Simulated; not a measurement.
## Run report: SbAs, single-point calculation

System: SbAs (2 atoms in the cell).
Method: DFT PBE, spin-orbit coupling, plane waves, PAW; levels and slopes on a dense k mesh at the converged density.

The structure derives from an entry of the Crystallography Open Database. Figures and captions count atoms from 1; the log counts them from 0 in places.

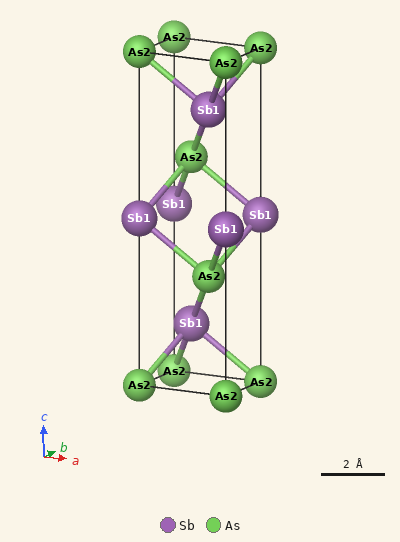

*The structure (ball-and-stick view of the cell 3 times as large as that of the calculation, set on its symmetry axes, seen slightly off an axis; atoms are numbered from 1 in the order of the input).*

Near neighbours in the crystal (not all of them lie inside the picture): Sb has 6 As at 2.94 Å; As has 6 Sb at 2.94 Å.

**Input**
```yaml
crystal:
  lattice:
    - [2.01275, 1.16206175, 3.61233333]
    - [-2.01275, 1.16206175, 3.61233333]
    - [0.0, -2.32412351, 3.61233333]
  atoms:
    - { symbol: Sb, position: [0.5, 0.5, 0.5] }
    - { symbol: As, position: [0.0, 0.0, 0.0] }
basis:
  ecutwfc: 420
kpoints:
  mp_grid: { grid: [12, 12, 12] }
hamiltonian:
  xc: pbe
scf:
  occupations: { method: gaussian, width: 0.05 }
output:
  forces: true
  eigenvalues: true
  eigenstates:
    nscf_kmesh: { grid: [18, 18, 18] }
    top_band: c12
    de_dk: true
    localisation: true
  stress: true
checkpoint:
  write: ck
  compress: false
  write_wavefunctions: false
  write_every: 100000
magnetization:
  noncollinear: true
  spin_orbit: true
```

Run on 1 thread of Arm Neoverse V2, 24 GiB of memory available, shared host.

Launched with:
```bash
dft run input.yaml --threads 1 --pin off --max-ram 3072MiB --backend cpu --events-out ev --progress --plain --runs-dir out
```

**The program's output**
```
Engine: dft, aarch64-unknown-linux-gnu
Pseudopotentials: kind: paw_fr
Pseudopotential: Sb, paw_fr, valence charge 15, recommended cutoff 420 eV (normal), Sb.paw#standard-fr
Pseudopotential: As, paw_fr, valence charge 15, recommended cutoff 420 eV (normal), As.paw#standard-fr
Functional definition: PBE
  parameter kappa = 0.804
  parameter beta = 0.06672455060314922
  exchange = pbe_x(kappa = kappa, mu = beta*pi^2/3)
  correlation = pbe_c(beta = beta)
non-collinear run that drives no moment, with spin-orbit: no starting moment large enough to seed its density (crystal.atoms[].spin), no starting occupations that ask for one, no magnetisation constraint and no magnetic field, so the semilocal B_xc is pinned to zero
Crystal: 2 atoms, lattice volume = 50.694 Å³
Basis set: ecut = 420 eV, 1003 PW (Γ), exchange–correlation on 60×60×60 points (8 copies of the dense FFT grid, shifted against one another)
Bands: 38, of which v1, the nominal top of the filled ones, is band 30 counted from 1 (29 counted from 0)
Symmetry: 12 space group operations + 12 with time reversal
Magnetic group: BNS 166.98 (UNI 1328), of the structure as read, at distance tolerance 3.7e-5 Å
k-points: 189 of 1728
Projection manifold: j_resolved (fully-relativistic pseudo-atomic orbitals)
Non-local potential: Sb, projectors of the file, l = 0: 2, l = 1: 4, l = 2: 4, l = 3: 4
Non-local potential: As, projectors of the file, l = 0: 2, l = 1: 4, l = 2: 6, l = 3: 2
PAW form: soft (Blöchl's): semilocal exchange-correlation on the pseudo side does not see the compensation charge
PAW one-centre angular grid: Sb, 590 points (default); XC on 96 Gauss nodes
PAW one-centre angular grid: As, 590 points (default); XC on 64 Gauss nodes
Initial density: superposition of atomic densities (chi_scale 0.1, normalization cell, long waves kept (reshape's long-wave potential 0.00 eV rms))
Initial wavefunctions: pseudopotential atomic-orbital guess
Functional: x = pbe(κ = 0.804, μ = 0.2195149727645171), c = pbe(β = 0.06672455060314922)
SCF iter   1: F=—  HF=-11343.019358 eV  |F-HF|=—  |Δ(HF+E_count)|=         —  Δρ=1.52e-2  dr2=1.15e-1  dr2_m=0.00e0 (ungated)  ethr=3.10e-3  |M|=0.00e0 ∫|m|=0.00e0 μB  |m|>n=0.0e0 m-floor=0.0e0 τ_xc=0.0e0  β_m=0.30  ⟨swp⟩=9.6  Hψ=18632  notcnv=0  defer=16
preconditioner: auto → Kerker (q_TF=auto, 2.500 Å⁻¹)  [metal: Δε(μ)=0.017 eV  Ē_g=9.194 eV  σ=0.050 eV  W_gap=0.19  n_scr=14 (ndim 8)  ℏωp=16.5 eV  f_vac=0.000  D(μ)=0.97/eV (n_scr^D=2)]
spin=Noncollinear: Kerker preconditioning applied to the charge; magnetization (m_x, m_y, m_z) channels mix plain (no charge-response kernel on spin).
SCF iter   2: F=—  HF=-11343.015974 eV  |F-HF|=—  |Δ(HF+E_count)|=   3.38e-3  Δρ=1.19e-2  dr2=6.94e-2  dr2_m=0.00e0 (ungated)  ethr=3.82e-4  |M|=0.00e0 ∫|m|=0.00e0 μB  |m|>n=0.0e0 m-floor=0.0e0 τ_xc=0.0e0  β_m=0.62  ⟨swp⟩=1.3  Hψ=4418  notcnv=0  defer=154
SCF iter   3: F=—  HF=-11343.015070 eV  |F-HF|=—  |Δ(HF+E_count)|=   9.04e-4  Δρ=1.92e-3  dr2=1.64e-3  dr2_m=0.00e0 (ungated)  ethr=2.31e-4  |M|=0.00e0 ∫|m|=0.00e0 μB  |m|>n=0.0e0 m-floor=0.0e0 τ_xc=0.0e0  β_m=0.66  ⟨swp⟩=2.3  Hψ=5040  notcnv=0  defer=240
SCF iter   4: F=—  HF=-11343.015241 eV  |F-HF|=—  |Δ(HF+E_count)|=   1.71e-4  Δρ=9.82e-4  dr2=6.15e-4  dr2_m=0.00e0 (ungated)  ethr=5.46e-6  |M|=0.00e0 ∫|m|=0.00e0 μB  |m|>n=0.0e0 m-floor=0.0e0 τ_xc=0.0e0  β_m=0.82  ⟨swp⟩=2.3  Hψ=5824  notcnv=0  defer=240
SCF iter   5: F=—  HF=-11343.015524 eV  |F-HF|=—  |Δ(HF+E_count)|=   2.83e-4  Δρ=3.77e-4  dr2=9.98e-5  dr2_m=0.00e0 (ungated)  ethr=2.05e-6  |M|=0.00e0 ∫|m|=0.00e0 μB  |m|>n=0.0e0 m-floor=0.0e0 τ_xc=0.0e0  β_m=0.88  ⟨swp⟩=2.1  Hψ=4287  notcnv=0  defer=240
SCF iter   6: F=—  HF=-11343.015550 eV  |F-HF|=—  |Δ(HF+E_count)|=   2.64e-5  Δρ=1.53e-4  dr2=1.95e-5  dr2_m=0.00e0 (ungated)  ethr=3.33e-7  |M|=0.00e0 ∫|m|=0.00e0 μB  |m|>n=0.0e0 m-floor=0.0e0 τ_xc=0.0e0  β_m=0.93  ⟨swp⟩=2.0  Hψ=5213  notcnv=0  defer=240
SCF iter   7: F=—  HF=-11343.015562 eV  |F-HF|=—  |Δ(HF+E_count)|=   1.13e-5  Δρ=4.70e-5  dr2=1.55e-6  dr2_m=0.00e0 (ungated)  ethr=6.49e-8  |M|=0.00e0 ∫|m|=0.00e0 μB  |m|>n=0.0e0 m-floor=0.0e0 τ_xc=0.0e0  β_m=0.97  ⟨swp⟩=2.3  Hψ=6158  notcnv=0  defer=240
SCF iter   8: F=—  HF=-11343.015562 eV  |F-HF|=—  |Δ(HF+E_count)|=   6.80e-7  Δρ=9.68e-6  dr2=4.71e-8  dr2_m=0.00e0 (ungated)  ethr=5.16e-9  |M|=0.00e0 ∫|m|=0.00e0 μB  |m|>n=0.0e0 m-floor=0.0e0 τ_xc=0.0e0  β_m=0.98  ⟨swp⟩=2.0  Hψ=6169  notcnv=0  defer=244
SCF iter   9: F=—  HF=-11343.015562 eV  |F-HF|=—  |Δ(HF+E_count)|=  3.89e-10  Δρ=1.10e-6  dr2=6.42e-10  dr2_m=0.00e0 (ungated)  ethr=1.57e-10  |M|=0.00e0 ∫|m|=0.00e0 μB  |m|>n=0.0e0 m-floor=0.0e0 τ_xc=0.0e0  β_m=0.99  ⟨swp⟩=2.0  Hψ=5221  notcnv=0  defer=244
SCF iter  10: F=—  HF=-11343.015562 eV  |F-HF|=—  |Δ(HF+E_count)|=  4.97e-10  Δρ=2.89e-7  dr2=5.97e-11  dr2_m=0.00e0 (ungated)  ethr=2.14e-12  |M|=0.00e0 ∫|m|=0.00e0 μB  |m|>n=0.0e0 m-floor=0.0e0 τ_xc=0.0e0  β_m=1.00  ⟨swp⟩=2.0  Hψ=6147  notcnv=0  defer=244
SCF iter  11: F=-11343.015562 eV  HF=-11343.015562 eV  |F-HF|=1.82e-12  |Δ(HF+E_count)|=  2.91e-11  Δρ=7.10e-8  dr2=4.05e-12  dr2_m=0.00e0 (ungated)  ethr=1.00e-12  |M|=0.00e0 ∫|m|=0.00e0 μB  |m|>n=0.0e0 m-floor=0.0e0 τ_xc=0.0e0  ⟨swp⟩=10.9  Hψ=17578  notcnv=0
SCF 1 converged in 11 iterations: F = -11343.015562 eV  dr2 = 4.05e-12
  greatest PAW one-centre occupation: 0.999 electrons in one spin orbital (limit 2), on the As atom at site 1 (counted from 0), in its partial waves of l = 2
```

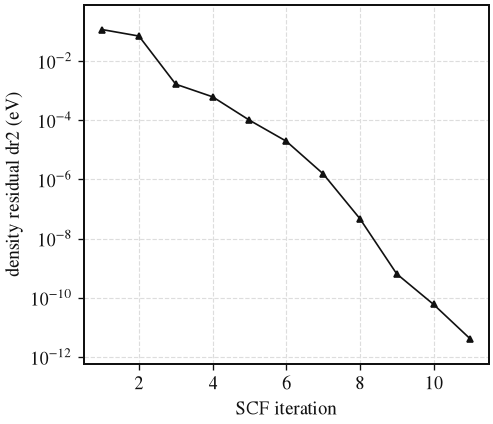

*Convergence of the self-consistent field: density residual dr2 against the SCF iteration.*

The residual falls at every step.

```
NSCF: frozen V_eff on 580 k-points
SCF converged after 11 iterations
Magnetization: |M| = 0.0000 μB,  M = (+0.0000, +0.0000, +0.0000) μB
Absolute magnetization: 0.0000 μB (∫|m|)
  site 0: m = (+0.0000, +0.0000, +0.0000) μB, |m| = 0.0000 μB  (R = 1.21 Å)
  site 1: m = (+0.0000, +0.0000, +0.0000) μB, |m| = 0.0000 μB  (R = 1.21 Å)
Free energy (F): -11343.015562 eV
Harris-Foulkes:  -11343.015562 eV  (|F-HF|=1.82e-12)
Internal energy: -11343.014496 eV  (E = F + TS)
E sigma→0 (E₀):  -11343.015029 eV
Entropy (-TS):   -0.001067 eV (-0.533 meV/atom)
Fermi energy:    10.288317 eV
--- Per-component energies (eV) ---
  E_band       = -395.007305
  E_kinetic    = 308.355006
  E_local      = -3204.112953  (includes V_loc(G=0)·N_el)
  E_nonlocal   = -308.283704
  E_hartree    = 1622.551871
  E_xc         = -217.451897
  E_vxc        = -175.054199  (∫ρ·V_xc dr)
  E_paw        = -6412.520144  (= ΣΔE_a)
  E_vpaw       = -261.015221  (= ΣTr[D̂ρ^β])
  E_aug_tail   = 0.000007  (compensation charges beyond the density's cutoff)
  E_ewald      = -3131.552682
  E_smearing   = -0.001067  (= −TS)
  E_closure    = 0.000000  (closes the sum)
  Σ components = -11343.015562   (vs F -11343.015562, Δ=0.00e0)
--- Forces (eV/Å), atoms counted from 1 ---
  atom   1  Sb    -0.00000000     0.00000000     0.00000000
  atom   2  As    -0.00000000    -0.00000000    -0.00000000
  max |Σ_I F_I| component: 2.10e-30 eV/Å
--- Stress (GPa, compression-positive) ---
        0.152078       0.000000      -0.000000
        0.000000       0.152078       0.000000
        0.000000       0.000000      -3.391369
  P = ⅓ Tr σ = -1.0291 GPa (-10.291 kbar)
--- Band table (eV; the first three rows and the last of 189) ---
  k-point 0: bands = ["-25.8126", "-25.8126", "-25.7960", "-25.7960", "-25.0860", "-25.0860", "-25.0798", "-25.0798", "-25.0646", "-25.0646", "-19.6371", "-19.6371", "-19.6350", "-19.6350", "-18.3976", "-18.3976", "-18.3945", "-18.3945", "-18.3941", "-18.3941", "-3.0479", "-3.0479", "5.1493", "5.1493", "7.7903", "7.7903", "8.9026", "8.9026", "9.1974", "9.1974", "13.4331", "13.4331", "14.1196", "14.1196", "14.4487", "14.4487", "15.0962", "15.0962"]
  k-point 1: bands = ["-25.8126", "-25.8126", "-25.7960", "-25.7960", "-25.0859", "-25.0859", "-25.0797", "-25.0797", "-25.0645", "-25.0645", "-19.6371", "-19.6371", "-19.6348", "-19.6348", "-18.3975", "-18.3975", "-18.3944", "-18.3944", "-18.3941", "-18.3941", "-2.9647", "-2.9647", "4.8436", "4.8436", "7.8723", "7.8723", "8.9318", "8.9318", "9.2199", "9.2199", "13.0979", "13.0979", "13.7159", "13.7159", "14.0155", "14.0155", "15.3294", "15.3294"]
  k-point 2: bands = ["-25.8125", "-25.8125", "-25.7959", "-25.7959", "-25.0858", "-25.0858", "-25.0796", "-25.0796", "-25.0643", "-25.0643", "-19.6371", "-19.6371", "-19.6344", "-19.6344", "-18.3973", "-18.3973", "-18.3947", "-18.3947", "-18.3931", "-18.3931", "-2.7168", "-2.7168", "4.0845", "4.0845", "8.0222", "8.0222", "8.9904", "8.9904", "9.3204", "9.3204", "12.3422", "12.3422", "12.8588", "12.8588", "13.1915", "13.1915", "15.7694", "15.7694"]
  k-point 188: bands = ["-25.8120", "-25.8120", "-25.7958", "-25.7958", "-25.0854", "-25.0854", "-25.0790", "-25.0790", "-25.0643", "-25.0643", "-19.6357", "-19.6357", "-19.6357", "-19.6357", "-18.3977", "-18.3977", "-18.3937", "-18.3937", "-18.3930", "-18.3930", "-0.9469", "-0.9469", "0.1081", "0.1081", "9.7099", "9.7099", "9.9097", "9.9097", "10.2320", "10.2320", "10.8963", "10.8963", "10.9051", "10.9051", "11.5721", "11.5721", "18.9088", "18.9088"]
--- Fermi surface from the table of eigenstates, both spin states counted (twice the sheets' area in a run without spin) ---
  How far the three rows differ hints at the mesh's error and does not bound it.
  reading                E - E_F (eV)   area (Å⁻²)  resistivity times mean free path along x, y, z (Ω·m²), under one mean free path over the surface
  by tetrahedra               -0.0339       26.691  1.1728e-15  1.1728e-15  1.0942e-15
  by the states' slopes        0.0116       36.691  9.3191e-16  9.3191e-16  6.8756e-16
  on every second point       -0.0401       11.353  2.9481e-15  2.9481e-15  2.2952e-15
```

**Key numbers**

| quantity | value |
| --- | --- |
| outcome | converged |
| space group (tolerance 0.01 Å) | R-3m (166) |
| electrons treated | 30 |
| free energy | −11343.0156 eV |
| Fermi energy | 10.288 eV |
| net moment of the cell | 0.00 μB |
| integrated absolute moment | 0.00 μB |
| pressure | −1.03 GPa |
| largest force (length of the vector) | under 0.001 eV/Å |
| wall time | 5.2 min |
| peak memory | 1.3 GiB |
